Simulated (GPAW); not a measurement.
# Cost against accuracy in the optics of AlAs

Settings are changed, step by step, from a base run on AlAs.

Program: GPAW 26.7.0. Level of theory: DFT, PBE, plane-wave PAW (GPAW data sets), scalar-relativistic, RPA, optical limit. Results are calculated unless marked as measured.

### 1. Starting point

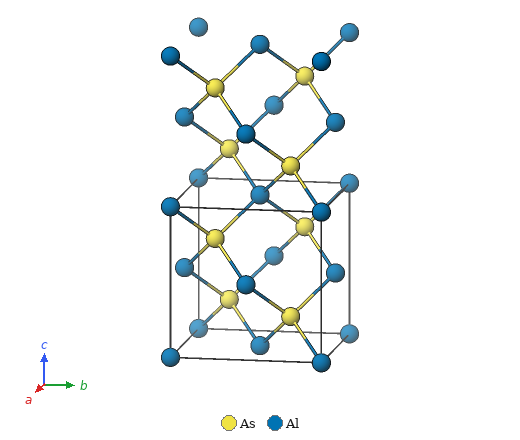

The starting structure, seen slightly off an axis (arsenic yellow, aluminium blue). 1×1×2 cells are drawn. This picture shows the conventional cell, with its axes. Bonds to atoms that aren't drawn are left out. Some periodic images of atoms are drawn too.

As a file:

```xyz
2
Lattice="0.0000 2.8304 2.8304 2.8304 0.0000 2.8304 2.8304 2.8304 0.0000" Properties=species:S:1:pos:R:3 pbc="T T T"
As    4.2456    4.2456    4.2456
Al    0.0000    0.0000    0.0000
```

### 2. Bands for the response

The response needs many more empty bands than the density does.

This step: DFT, PBE, plane-wave PAW (GPAW data sets), scalar-relativistic, bands at fixed density (GPAW 26.7.0).

Contents of nscf.py:

```python
from ase.dft.bandgap import bandgap
from gpaw import GPAW, FermiDirac

calc = GPAW('gs.gpw').fixed_density(kpts={'size': (13, 13, 13), 'gamma': True}, nbands=37, convergence={'bands': 31},
                                    occupations=FermiDirac(0.001), txt='nscf.txt')
print('gap (eV)', bandgap(calc, output=None)[0])
print('direct gap (eV)', bandgap(calc, direct=True, output=None)[0])
print('top band over the Fermi level (eV)', min(calc.get_eigenvalues(kpt=k)[30] for k in range(len(calc.get_ibz_k_points()))) - calc.get_fermi_level())
calc.write('full.gpw', mode='all')
```

Command:

```sh
OMP_NUM_THREADS=1 python nscf.py
```

Numbers of over 12 decimals in the logs are rounded to 6 here.

Log:

```text
Diagonalizing LCAO Hamiltonian
Converting LCAO to pw mode
convergence criteria:
- Maximum integral of absolute [eigenst]ate change: 4e-08 eV^2 / valence electron
maximum number of iterations: 150

SCF iterations
|iter     |      energy | eigst |  dens |
|iter:   1||             | +3.80 |       |
|iter:   2||             | +2.17 |       |
|iter:   3||             | +0.51 |       |
[...]
|iter:  12||             | -6.53 |       |
|iter:  13||             | -6.95 |       |
|iter:  14||             | -7.46c|       |
SCF steps: 14
  __  _  _
 | _ |_)|_||  |
 |__||  | ||/\| - 26.7.0

Versions:
  Python: 3.12.14
  ASE:    3.29.0
  Numpy:  2.5.5
  Scipy:  1.18.1
  Libxc:  7.0.0

Input parameters:
  mode=PW(ecut=550.0),
  convergence={'bands': 31},
  gpts=array([24, 24, 24]),
  kpts=MonkhorstPack(size=(13, 13, 13), gamma=True),
  maxiter=150,
  nbands=37,
  occupations=Occupations(name='fermi-dirac', width=0.001, fixmagmom=False),
  parallel={},
  xc=XC(name='PBE')

--- standard output ---
gap (eV) 1.463738
direct gap (eV) 2.063491
top band over the Fermi level (eV) 31.802707
```

Wall time 1.9 min (1 thread of Arm Neoverse V1, shared host); peak memory 0.23 GiB.

Read-outs, printed or worked out from the files:

| Property | Result |
| --- | --- |
| gap on the k-mesh | 1.464 eV |
| direct gap on the mesh | 2.063 eV |

### 3. Dielectric function, RPA

Local fields let the induced charge screen the field inside the cell, which as a rule lowers ε, most along directions where the density is uneven.

This step: DFT, PBE, plane-wave PAW (GPAW data sets), scalar-relativistic, RPA, optical limit (GPAW 26.7.0).

Contents of df.py:

```python
from gpaw.response.df import DielectricFunction

df = DielectricFunction('full.gpw', frequencies={'type': 'nonlinear', 'domega0': 0.03, 'omega2': 8},
                        ecut=70,
                        eta=0.12,
                        nbands=31,
                        txt='df.txt')
for direction in ['x']:
    df.get_dielectric_function(xc='RPA', direction=direction, filename=f'df_{direction}.csv')
```

Command:

```sh
OMP_NUM_THREADS=1 python df.py
```

Log:

```text
Using integrator: PointIntegrator
NonLinearFrequencyDescriptor(from 0.000 to 51.018 eV, 468 points)
Nonperiodic BCs:  [False False False]
Using integrator: PointIntegrator
NonLinearFrequencyDescriptor(from 0.000 to 51.018 eV, 468 points)
Nonperiodic BCs:  [False False False]

Calculating chi0 body with:
    Ground state adapter containing:
    Number of spins: 1
    Number of kpoints: 2197
    Number of irreducible kpoints: 84
    Number of completely occupied states: 4
    Number of partially occupied states: 4

    Linear response parametrization:
    q_c: [0.0, 0.0, 0.0]
[...]
Calculating chi0 optical extensions with:
    Ground state adapter containing:
    Number of spins: 1
    Number of kpoints: 2197
    Number of irreducible kpoints: 84
    Number of completely occupied states: 4
    Number of partially occupied states: 4

    Linear response parametrization:
    Number of frequency points: 468
    Planewave cutoff: 70.0
    Number of bands: 31
    Number of planewaves: 59
    Broadening (eta): 0.12
Integrating chi0 head and wings.

Symmetries of q_c:
    Direct symmetries (Uq -> q): 24
    Indirect symmetries (TUq -> q): 24
In total 48 allowed symmetries.

84 groups of equivalent kpoints. 96.176604% reduction.

Integral kind: spectral function wings
```

Wall time 9.9 s (1 thread); peak memory 0.28 GiB.

This step gave:

```
electronic dielectric constant ε∞, mean over x, y and z (by symmetry where fewer were run) : 8.547
main peak of Im epsilon, first axis                                                        : 4.197 eV
```

The Im ε, E ∥ x has structure finer than the step of the table below, so its rows give means over 1 eV, whole bins alone (the curve runs from 0 to 14.0 eV). Peaks (eV: height): 4.2: 25.7, 4.7: 18.6.

Values under the direct gap are tails of Lorentzian lines. Table of Im ε, E ∥ x by photon energy; means over each step:

| photon energy (eV) | Im ε, E ∥ x |
| --- | --- |
| 1 | 0.121 |
| 2 | 0.649 |
| 3 | 5.41 |
| 4 | 16.0 |
| 5 | 13.2 |
| 6 | 7.75 |
| 7 | 4.32 |
| 8 | 2.87 |
| 9 | 2.05 |
| 10 | 1.46 |
| 11 | 0.966 |
| 12 | 0.616 |
| 13 | 0.452 |

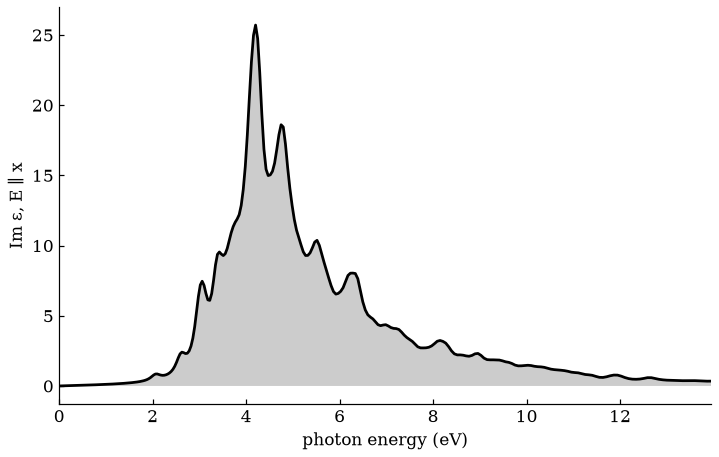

Im ε, E ∥ x, plotted against photon energy.

### 4. Scissors of 0.25 eV

The gap is opened by hand; the transitions move up and the static response falls.

Changes to df.py since step 3:

```diff
@@ -6,2 +6,3 @@
                         nbands=31,
+                        eshift=0.25,
                         txt='df.txt')
```

Command:

```sh
OMP_NUM_THREADS=1 python df.py
```

Log:

```text
Using integrator: PointIntegrator
NonLinearFrequencyDescriptor(from 0.000 to 51.018 eV, 468 points)
Nonperiodic BCs:  [False False False]
Using integrator: PointIntegrator
NonLinearFrequencyDescriptor(from 0.000 to 51.018 eV, 468 points)
Nonperiodic BCs:  [False False False]

Calculating chi0 body with:
    Ground state adapter containing:
    Number of spins: 1
    Number of kpoints: 2197
    Number of irreducible kpoints: 84
    Number of completely occupied states: 4
    Number of partially occupied states: 4

    Linear response parametrization:
    q_c: [0.0, 0.0, 0.0]
[...]
Calculating chi0 optical extensions with:
    Ground state adapter containing:
    Number of spins: 1
    Number of kpoints: 2197
    Number of irreducible kpoints: 84
    Number of completely occupied states: 4
    Number of partially occupied states: 4

    Linear response parametrization:
    Number of frequency points: 468
    Planewave cutoff: 70.0
    Number of bands: 31
    Number of planewaves: 59
    Broadening (eta): 0.12
Integrating chi0 head and wings.

Symmetries of q_c:
    Direct symmetries (Uq -> q): 24
    Indirect symmetries (TUq -> q): 24
In total 48 allowed symmetries.

84 groups of equivalent kpoints. 96.176604% reduction.

Integral kind: spectral function wings
```

Run time: 9.9 s. Hardware: 1 thread; peak memory 0.28 GiB.

Read-outs, printed or worked out from the files:

| Item | Value |
| --- | --- |
| electronic dielectric constant ε∞, mean over x, y and z (by symmetry where fewer were run) | 8.169 |
| main peak of Im epsilon, first axis | 4.450 eV |

The Im ε has structure finer than the step of the table below, so its rows give means over 1 eV, whole bins alone (the curve runs from 0 to 14.0 eV). Peaks (eV: height): base run 4.2: 25.7, 4.7: 18.6; scissors of 0.25 eV 4.5: 25.6, 5.0: 18.7.

The runs together. Table of Im ε by photon energy; means over each step:

| photon energy (eV) | base run | scissors of 0.25 eV |
| --- | --- | --- |
| 1 | 0.121 | 0.0961 |
| 2 | 0.649 | 0.441 |
| 3 | 5.41 | 3.53 |
| 4 | 16.0 | 13.7 |
| 5 | 13.2 | 15.4 |
| 6 | 7.75 | 8.34 |
| 7 | 4.32 | 5.29 |
| 8 | 2.87 | 3.15 |
| 9 | 2.05 | 2.26 |
| 10 | 1.46 | 1.60 |
| 11 | 0.966 | 1.11 |
| 12 | 0.616 | 0.688 |
| 13 | 0.452 | 0.484 |

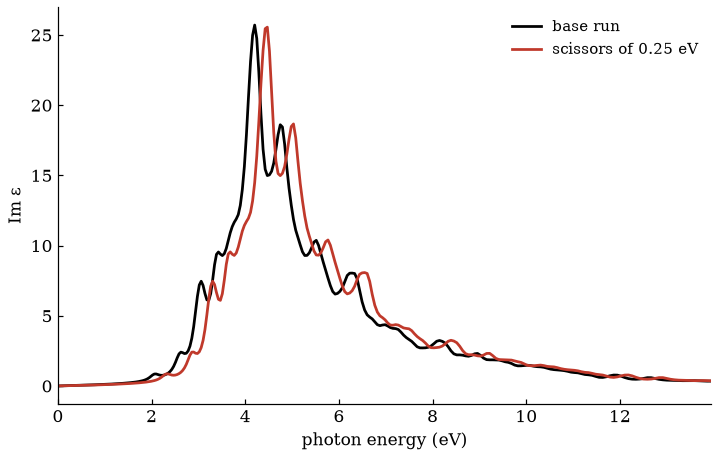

Im ε, plotted against photon energy.

ε∞ goes from 8.55 to 8.17 and the main peak goes from 4.20 to 4.45 eV, at about the same cost with the bands' step included (this step alone took 9.9 s, against 9.9 s).

### 5. Scissors of 0.5 eV

A scissors shift moves all empty bands up rigidly, as a cheap stand-in for the quasiparticle correction.

Changes to df.py since step 4:

```diff
@@ -6,3 +6,3 @@
                         nbands=31,
-                        eshift=0.25,
+                        eshift=0.5,
                         txt='df.txt')
```

Command:

```sh
OMP_NUM_THREADS=1 python df.py
```

Log:

```text
Using integrator: PointIntegrator
NonLinearFrequencyDescriptor(from 0.000 to 51.018 eV, 468 points)
Nonperiodic BCs:  [False False False]
Using integrator: PointIntegrator
NonLinearFrequencyDescriptor(from 0.000 to 51.018 eV, 468 points)
Nonperiodic BCs:  [False False False]

Calculating chi0 body with:
    Ground state adapter containing:
    Number of spins: 1
    Number of kpoints: 2197
    Number of irreducible kpoints: 84
    Number of completely occupied states: 4
    Number of partially occupied states: 4

    Linear response parametrization:
    q_c: [0.0, 0.0, 0.0]
[...]
Calculating chi0 optical extensions with:
    Ground state adapter containing:
    Number of spins: 1
    Number of kpoints: 2197
    Number of irreducible kpoints: 84
    Number of completely occupied states: 4
    Number of partially occupied states: 4

    Linear response parametrization:
    Number of frequency points: 468
    Planewave cutoff: 70.0
    Number of bands: 31
    Number of planewaves: 59
    Broadening (eta): 0.12
Integrating chi0 head and wings.

Symmetries of q_c:
    Direct symmetries (Uq -> q): 24
    Indirect symmetries (TUq -> q): 24
In total 48 allowed symmetries.

84 groups of equivalent kpoints. 96.176604% reduction.

Integral kind: spectral function wings
```

Wall time 10 s (1 thread); peak memory 0.28 GiB.

Numbers from this step:

| Property | Result |
| --- | --- |
| electronic dielectric constant ε∞, mean over x, y and z (by symmetry where fewer were run) | 7.828 |
| main peak of Im epsilon, first axis | 4.698 eV |

The Im ε has structure finer than the step of the table below, so its rows give means over 1 eV, whole bins alone (the curve runs from 0 to 14.0 eV). Peaks (eV: height): base run 4.2: 25.7, 4.7: 18.6; scissors of 0.5 eV 4.7: 25.7, 5.3: 18.7.

The runs together. The Im ε by photon energy; means over each step:

| photon energy (eV) | base run | scissors of 0.5 eV |
| --- | --- | --- |
| 1 | 0.121 | 0.0787 |
| 2 | 0.649 | 0.283 |
| 3 | 5.41 | 2.05 |
| 4 | 16.0 | 9.72 |
| 5 | 13.2 | 18.3 |
| 6 | 7.75 | 9.18 |
| 7 | 4.32 | 6.12 |
| 8 | 2.87 | 3.42 |
| 9 | 2.05 | 2.57 |
| 10 | 1.46 | 1.75 |
| 11 | 0.966 | 1.25 |
| 12 | 0.616 | 0.773 |
| 13 | 0.452 | 0.535 |

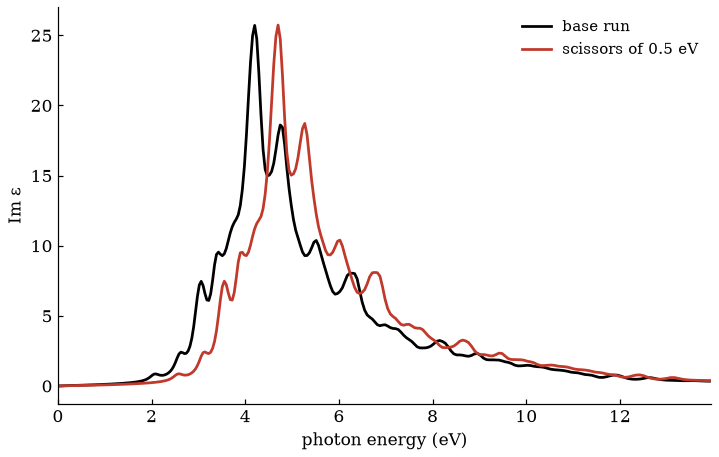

Im ε, plotted against photon energy.

ε∞ goes from 8.55 to 7.83 and the main peak goes from 4.20 to 4.70 eV, at about the same cost with the bands' step included (this step alone took 10 s, against 9.9 s).

### 6. Scissors of 0.75 eV

Changes to df.py since step 5:

```diff
@@ -6,3 +6,3 @@
                         nbands=31,
-                        eshift=0.5,
+                        eshift=0.75,
                         txt='df.txt')
```

Command:

```sh
OMP_NUM_THREADS=1 python df.py
```

Log:

```text
Using integrator: PointIntegrator
NonLinearFrequencyDescriptor(from 0.000 to 51.018 eV, 468 points)
Nonperiodic BCs:  [False False False]
Using integrator: PointIntegrator
NonLinearFrequencyDescriptor(from 0.000 to 51.018 eV, 468 points)
Nonperiodic BCs:  [False False False]

Calculating chi0 body with:
    Ground state adapter containing:
    Number of spins: 1
    Number of kpoints: 2197
    Number of irreducible kpoints: 84
    Number of completely occupied states: 4
    Number of partially occupied states: 4

    Linear response parametrization:
    q_c: [0.0, 0.0, 0.0]
[...]
Calculating chi0 optical extensions with:
    Ground state adapter containing:
    Number of spins: 1
    Number of kpoints: 2197
    Number of irreducible kpoints: 84
    Number of completely occupied states: 4
    Number of partially occupied states: 4

    Linear response parametrization:
    Number of frequency points: 468
    Planewave cutoff: 70.0
    Number of bands: 31
    Number of planewaves: 59
    Broadening (eta): 0.12
Integrating chi0 head and wings.

Symmetries of q_c:
    Direct symmetries (Uq -> q): 24
    Indirect symmetries (TUq -> q): 24
In total 48 allowed symmetries.

84 groups of equivalent kpoints. 96.176604% reduction.

Integral kind: spectral function wings
```

The job ended after 10 s (1 thread; peak memory 0.28 GiB).

Numbers from this step:

| Quantity | Value |
| --- | --- |
| electronic dielectric constant ε∞, mean over x, y and z (by symmetry where fewer were run) | 7.523 |
| main peak of Im epsilon, first axis | 4.949 eV |

The Im ε has structure finer than the step of the table below, so its rows give means over 1 eV, whole bins alone (the curve runs from 0 to 14.0 eV). Peaks (eV: height): base run 4.2: 25.7, 4.7: 18.6; scissors of 0.75 eV 4.9: 25.6, 5.5: 18.7.

The runs together. Table of Im ε by photon energy; means over each step:

| photon energy (eV) | base run | scissors of 0.75 eV |
| --- | --- | --- |
| 1 | 0.121 | 0.0657 |
| 2 | 0.649 | 0.195 |
| 3 | 5.41 | 1.15 |
| 4 | 16.0 | 7.47 |
| 5 | 13.2 | 17.7 |
| 6 | 7.75 | 11.4 |
| 7 | 4.32 | 6.78 |
| 8 | 2.87 | 3.84 |
| 9 | 2.05 | 2.72 |
| 10 | 1.46 | 1.95 |
| 11 | 0.966 | 1.36 |
| 12 | 0.616 | 0.854 |
| 13 | 0.452 | 0.612 |

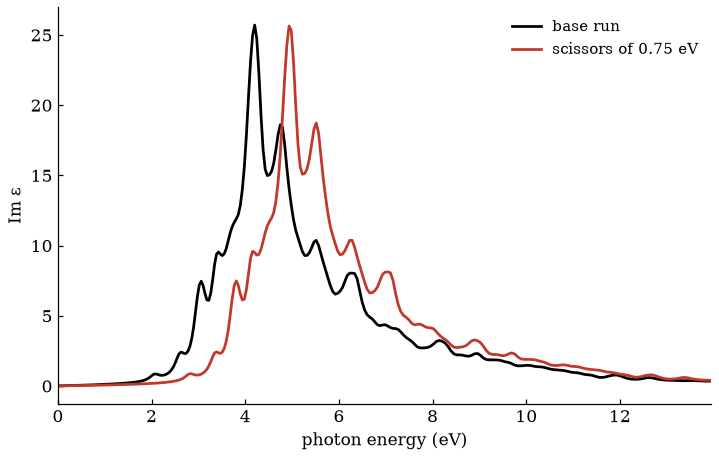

Im ε against photon energy.

ε∞ goes from 8.55 to 7.52 and the main peak goes from 4.20 to 4.95 eV, at about the same cost with the bands' step included (this step alone took 10 s, against 9.9 s).

### 7. Scissors of 1 eV

Changes to df.py since step 6:

```diff
@@ -6,3 +6,3 @@
                         nbands=31,
-                        eshift=0.75,
+                        eshift=1,
                         txt='df.txt')
```

Command:

```sh
OMP_NUM_THREADS=1 python df.py
```

Log:

```text
Using integrator: PointIntegrator
NonLinearFrequencyDescriptor(from 0.000 to 51.018 eV, 468 points)
Nonperiodic BCs:  [False False False]
Using integrator: PointIntegrator
NonLinearFrequencyDescriptor(from 0.000 to 51.018 eV, 468 points)
Nonperiodic BCs:  [False False False]

Calculating chi0 body with:
    Ground state adapter containing:
    Number of spins: 1
    Number of kpoints: 2197
    Number of irreducible kpoints: 84
    Number of completely occupied states: 4
    Number of partially occupied states: 4

    Linear response parametrization:
    q_c: [0.0, 0.0, 0.0]
[...]
Calculating chi0 optical extensions with:
    Ground state adapter containing:
    Number of spins: 1
    Number of kpoints: 2197
    Number of irreducible kpoints: 84
    Number of completely occupied states: 4
    Number of partially occupied states: 4

    Linear response parametrization:
    Number of frequency points: 468
    Planewave cutoff: 70.0
    Number of bands: 31
    Number of planewaves: 59
    Broadening (eta): 0.12
Integrating chi0 head and wings.

Symmetries of q_c:
    Direct symmetries (Uq -> q): 24
    Indirect symmetries (TUq -> q): 24
In total 48 allowed symmetries.

84 groups of equivalent kpoints. 96.176604% reduction.

Integral kind: spectral function wings
```

It took 11 s on 1 thread; peak memory 0.28 GiB.

Numbers from this step:

* electronic dielectric constant ε∞, mean over x, y and z (by symmetry where fewer were run): 7.247
* main peak of Im epsilon, first axis: 5.200 eV

(Part 1 of 2 ends here.)

[Machine, clock and banner lines and Python warnings are left out of the logs.]

[Logs are printed without paths, hosts, clocks, repeated set-up lines and the standing remarks that a program may print on its own settings, such as how far it seeks lower states.]

[Hosts, paths, dates, database ids (printed as entryN), source tags and the programs' standing remarks are cut or masked in the printed files.]
